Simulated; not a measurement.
**Single-point calculation, with input and output: Zr₂BBr₃**

- system: Zr₂BBr₃ (6 atoms in the cell)
- method: DFT, PBE, plane waves, PAW, no spin polarisation

The structure was made by a generator, so it may or may not be a known phase. Figures and captions count atoms from 1; the log counts them from 0 in places.

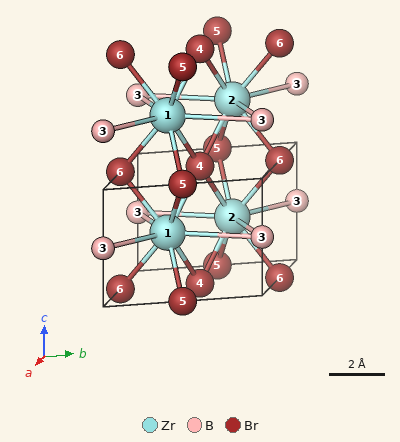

Fig. 1: The structure as given in the input (ball-and-stick view of the cell of the calculation, repeated 1 × 1 × 2, seen slightly off an axis; atoms are numbered from 1 in the order of the input). An atom can appear more than once, as a periodic image.

### Key numbers

- outcome: converged
- space group (tolerance 0.01 Å): P6/mmm (191)
- electrons treated: 48
- free energy: −16870.2525 eV
- Fermi energy: 8.505 eV
- gap on the k-point mesh: none (metallic)
- pressure: 0.00 GPa
- largest force (length of the vector): under 0.001 eV/Å
- hardware: 1 thread of Intel Xeon @ 2.70GHz, 189 GiB of memory available, shared host
- wall time: 22 s
- peak memory: 0.44 GiB

### Notes

Settings chosen away from the usual ones: scf.initial_density.chi_scale set to 0.1; scf.eigensolver.kind set to davidson.

### Input file
```yaml
crystal:
  lattice:
    - [6.1910992768, 0.0, 0.0]
    - [-3.0955496384, 5.3616492511, 0.0]
    - [0.0, 0.0, 4.4455813674]
  atoms:
    - { symbol: Zr, position: [0.6666666667, 0.3333333333, 0.5] }
    - { symbol: Zr, position: [0.3333333333, 0.6666666667, 0.5] }
    - { symbol: B, position: [0.0, 0.0, 0.5] }
    - { symbol: Br, position: [0.5, 0.5, 0.0] }
    - { symbol: Br, position: [0.0, 0.5, 0.0] }
    - { symbol: Br, position: [0.5, 0.0, 0.0] }
basis:
  ecutwfc: 420
kpoints:
  mp_grid: { grid: [6, 6, 8] }
hamiltonian:
  xc: pbe
scf:
  occupations: { method: gaussian, width: 0.1 }
  initial_density: { chi_scale: 0.1 }
  eigensolver: { kind: davidson }
output:
  forces: true
  eigenvalues: true
  stress: true
```

Launch command:
```bash
dft run input.yaml --threads 1 --pin off --max-ram 2560MiB --backend cpu --events-out ev --progress --plain --runs-dir out
```

### The program's output
```
Engine: dft, x86_64-unknown-linux-gnu
Pseudopotentials: kind: paw
Pseudopotential: Zr, paw, valence charge 12, recommended cutoff 420 eV (normal), Zr.paw
Pseudopotential: B, paw, valence charge 3, recommended cutoff 420 eV (normal), B.paw
Pseudopotential: Br, paw, valence charge 7, recommended cutoff 420 eV (normal), Br.paw
Functional definition: PBE
  parameter kappa = 0.804
  parameter beta = 0.06672455060314922
  exchange = pbe_x(kappa = kappa, mu = beta*pi^2/3)
  correlation = pbe_c(beta = beta)
Crystal: 6 atoms, lattice volume = 147.569 Å³
Basis set: ecut = 420 eV, 2877 PW (Γ), exchange–correlation on 90×90×60 points (8 copies of the dense FFT grid, shifted against one another)
Bands: 30, of which v1, the nominal top of the filled ones, is band 24 counted from 1 (23 counted from 0)
Symmetry: 24 space group operations
Space group: P6/mmm (ITA 191), of the structure as read, at distance tolerance 5.3e-5 Å
k-points: 35 of 288
Non-local potential: Zr, projectors of the file, l = 0: 3, l = 1: 2, l = 2: 2, l = 3: 2
Non-local potential: B, projectors of the file, l = 0: 2, l = 1: 2, l = 2: 1
Non-local potential: Br, projectors of the file, l = 0: 2, l = 1: 2, l = 2: 2
PAW form: soft (Blöchl's): semilocal exchange-correlation on the pseudo side does not see the compensation charge
PAW one-centre angular grid: Zr, 590 points (default); XC on 64 Gauss nodes
PAW one-centre angular grid: B, 110 points (default); XC on 64 Gauss nodes
PAW one-centre angular grid: Br, 110 points (default); XC on 64 Gauss nodes
Initial density: superposition of atomic densities (chi_scale 0.1, normalization cell, long waves kept (reshape's long-wave potential 0.00 eV rms))
Initial wavefunctions: pseudopotential atomic-orbital guess
Functional: x = pbe(κ = 0.804, μ = 0.2195149727645171), c = pbe(β = 0.06672455060314922)
SCF iter   1: F=—  HF=-16875.073095 eV  |F-HF|=—  |Δ(HF+E_count)|=         —  Δρ=8.31e-2  dr2=2.96e1  ethr=1.00e-1  ⟨swp⟩=3.6  Hψ=2958  notcnv=0
preconditioner: auto → Kerker (q_TF=auto, 2.263 Å⁻¹)  [metal: Δε(μ)=0.015 eV  Ē_g=5.975 eV  σ=0.100 eV  W_gap=0.08  n_scr=26 (ndim 8)  ℏωp=17.3 eV  f_vac=0.009  D(μ)=4.18/eV (n_scr^D=26)]
SCF iter   2: F=—  HF=-16872.152582 eV  |F-HF|=—  |Δ(HF+E_count)|=    2.92e0  Δρ=4.93e-2  dr2=1.09e1  ethr=6.17e-2  ⟨swp⟩=2.0  Hψ=2101  notcnv=0
SCF iter   3: F=—  HF=-16870.667343 eV  |F-HF|=—  |Δ(HF+E_count)|=    1.49e0  Δρ=2.38e-2  dr2=3.02e0  ethr=2.28e-2  ⟨swp⟩=4.7  Hψ=2656  notcnv=0
SCF iter   4: F=—  HF=-16870.329571 eV  |F-HF|=—  |Δ(HF+E_count)|=   3.38e-1  Δρ=1.01e-2  dr2=5.45e-1  ethr=6.28e-3  ⟨swp⟩=3.2  Hψ=2161  notcnv=0  defer=1
SCF iter   5: F=—  HF=-16870.257430 eV  |F-HF|=—  |Δ(HF+E_count)|=   7.21e-2  Δρ=5.61e-3  dr2=1.14e-1  ethr=1.13e-3  ⟨swp⟩=5.4  Hψ=2894  notcnv=0  defer=8
SCF iter   6: F=—  HF=-16870.252042 eV  |F-HF|=—  |Δ(HF+E_count)|=   5.39e-3  Δρ=2.03e-3  dr2=2.19e-2  ethr=2.36e-4  ⟨swp⟩=2.8  Hψ=2022  notcnv=0  defer=1
iter 7 solved again at ethr=3.24e-6 eV; its pass at ethr=4.55e-5 eV (dr2=1.55e-3 eV) is discarded
SCF iter   7: F=—  HF=-16870.252118 eV  |F-HF|=—  |Δ(HF+E_count)|=   7.66e-5  Δρ=5.86e-4  dr2=1.59e-3  ethr=3.24e-6  ⟨swp⟩=3.7  Hψ=4172  notcnv=0  defer=1
SCF iter   8: F=—  HF=-16870.252710 eV  |F-HF|=—  |Δ(HF+E_count)|=   5.92e-4  Δρ=7.29e-4  dr2=2.67e-3  ethr=3.24e-6  ⟨swp⟩=3.9  Hψ=2342  notcnv=0
SCF iter   9: F=—  HF=-16870.252452 eV  |F-HF|=—  |Δ(HF+E_count)|=   2.58e-4  Δρ=1.56e-4  dr2=1.37e-4  ethr=3.24e-6  ⟨swp⟩=3.8  Hψ=2064  notcnv=0
SCF iter  10: F=—  HF=-16870.252461 eV  |F-HF|=—  |Δ(HF+E_count)|=   9.13e-6  Δρ=2.34e-5  dr2=1.07e-6  ethr=2.86e-7  ⟨swp⟩=4.5  Hψ=2262  notcnv=0
SCF iter  11: F=—  HF=-16870.252491 eV  |F-HF|=—  |Δ(HF+E_count)|=   2.91e-5  Δρ=1.16e-5  dr2=3.42e-7  ethr=2.22e-9  ⟨swp⟩=5.1  Hψ=2863  notcnv=0
SCF iter  12: F=-16870.252491 eV  HF=-16870.252491 eV  |F-HF|=3.42e-8  |Δ(HF+E_count)|=   5.80e-8  Δρ=3.89e-6  dr2=6.96e-8  ethr=7.12e-10  ⟨swp⟩=3.6  Hψ=2390  notcnv=0  defer=1
the search or the solves at the SCF's close seem to have found levels that the self-consistency loop had missed (the run counts 3). By its estimate they hold under 1e-12 electrons; where the run keeps them, the occupations were computed again with them
SCF 1 converged in 12 iterations: F = -16870.252491 eV  dr2 = 6.96e-8
  Residual-converged pass: ⟨swp⟩=4.0  Hψ=2808  notcnv=0  max |occ|·‖R‖ = 6.5e-6 eV (tolerance 6.7e-6 eV)  dr2=8.52e-8  dr2_onsite=9.87e-10  max |Δocc| = 2.1e-8
  greatest PAW one-centre occupation: 0.996 electrons in one spin orbital (limit 2), on the Zr atom at site 1 (counted from 0), in its partial waves of l = 0
```

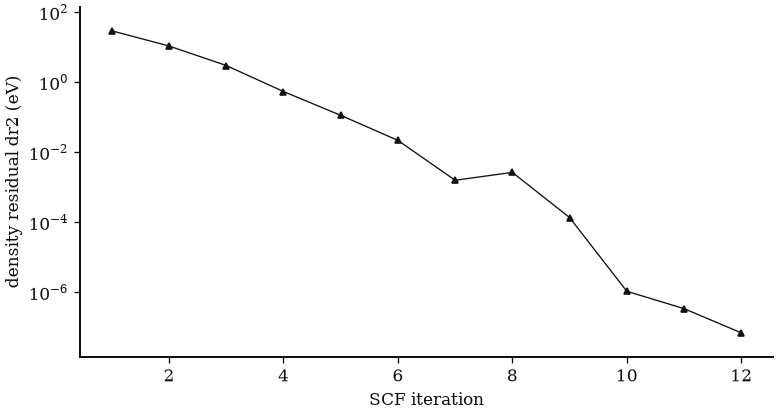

Fig. 2: Convergence of the self-consistent field: density residual dr2 against the SCF iteration. The residual falls almost steadily, with no more than small rises.

```
SCF converged after 12 iterations
Free energy (F): -16870.252491 eV
Harris-Foulkes:  -16870.252491 eV  (|F-HF|=3.42e-8)
Internal energy: -16870.225042 eV  (E = F + TS)
E sigma→0 (E₀):  -16870.238766 eV
Entropy (-TS):   -0.027448 eV (-4.575 meV/atom)
Fermi energy:    8.505162 eV
--- Per-component energies (eV) ---
  E_band       = -341.035240
  E_kinetic    = 1098.425185
  E_local      = -2616.556078  (includes V_loc(G=0)·N_el)
  E_nonlocal   = 390.157866
  E_hartree    = 853.734285
  E_xc         = -1142.356269
  E_vxc        = -722.276414  (∫ρ·V_xc dr)
  E_paw        = -12726.848617  (= ΣΔE_a)
  E_vpaw       = -198.263335  (= ΣTr[D̂ρ^β])
  E_aug_tail   = 0.000050  (compensation charges beyond the density's cutoff)
  E_ewald      = -2726.781464
  E_smearing   = -0.027448  (= −TS)
  E_closure    = 0.000000  (closes the sum)
  Σ components = -16870.252491   (vs F -16870.252491, Δ=0.00e0)
--- Forces (eV/Å), atoms counted from 1 ---
  atom   1  Zr     0.00000000     0.00000000    -0.00000000
  atom   2  Zr    -0.00000000    -0.00000000     0.00000000
  atom   3  B     -0.00000000     0.00000000     0.00000000
  atom   4  Br     0.00000000    -0.00000000     0.00000000
  atom   5  Br     0.00000000     0.00000000     0.00000000
  atom   6  Br     0.00000000     0.00000000     0.00000000
  max |Σ_I F_I| component: 3.47e-18 eV/Å
--- Stress (GPa, compression-positive) ---
       -0.000633      -0.000000      -0.000000
       -0.000000      -0.000633       0.000000
       -0.000000       0.000000      -0.000463
  P = ⅓ Tr σ = -0.0006 GPa (-0.006 kbar)
--- Band table (eV; the first three rows and the last of 35) ---
  k-point 0: bands = ["-41.6774", "-41.6598", "-19.8540", "-19.8119", "-19.6836", "-19.6836", "-19.5502", "-19.5502", "-9.3295", "-7.8127", "-7.8127", "-0.2046", "2.4411", "2.4411", "2.6835", "2.6835", "2.7865", "2.9104", "6.0149", "6.0149", "6.1804", "7.2737", "8.4829", "8.4829", "8.5893", "8.5893", "8.5959", "8.5959", "9.8947", "10.1220"]
  k-point 1: bands = ["-41.6772", "-41.6597", "-19.8626", "-19.8168", "-19.6820", "-19.6820", "-19.5497", "-19.5497", "-9.2793", "-7.8294", "-7.8294", "-0.0904", "2.2376", "2.4248", "2.4248", "2.7217", "2.7217", "3.2653", "5.9215", "5.9215", "6.1923", "7.4089", "8.3349", "8.3349", "8.5785", "8.5785", "9.0371", "9.0371", "9.6346", "10.5695"]
  k-point 2: bands = ["-41.6769", "-41.6594", "-19.8835", "-19.8285", "-19.6781", "-19.6781", "-19.5484", "-19.5484", "-9.1552", "-7.8694", "-7.8694", "0.2071", "1.5607", "2.3794", "2.3794", "2.8152", "2.8152", "3.5409", "5.8207", "5.8207", "6.2214", "7.7246", "7.8705", "7.8705", "8.8290", "8.8290", "9.0974", "9.7590", "9.9220", "9.9220"]
  k-point 34: bands = ["-41.6677", "-41.6677", "-19.8787", "-19.8787", "-19.6848", "-19.6100", "-19.6100", "-19.5343", "-8.5036", "-8.5036", "-7.9488", "1.8654", "1.8654", "2.1642", "2.1642", "2.7073", "3.1310", "3.4405", "4.3043", "4.8711", "4.8711", "7.9819", "7.9819", "8.3265", "8.3265", "8.8289", "9.2814", "9.6412", "10.1715", "10.1715"]
```
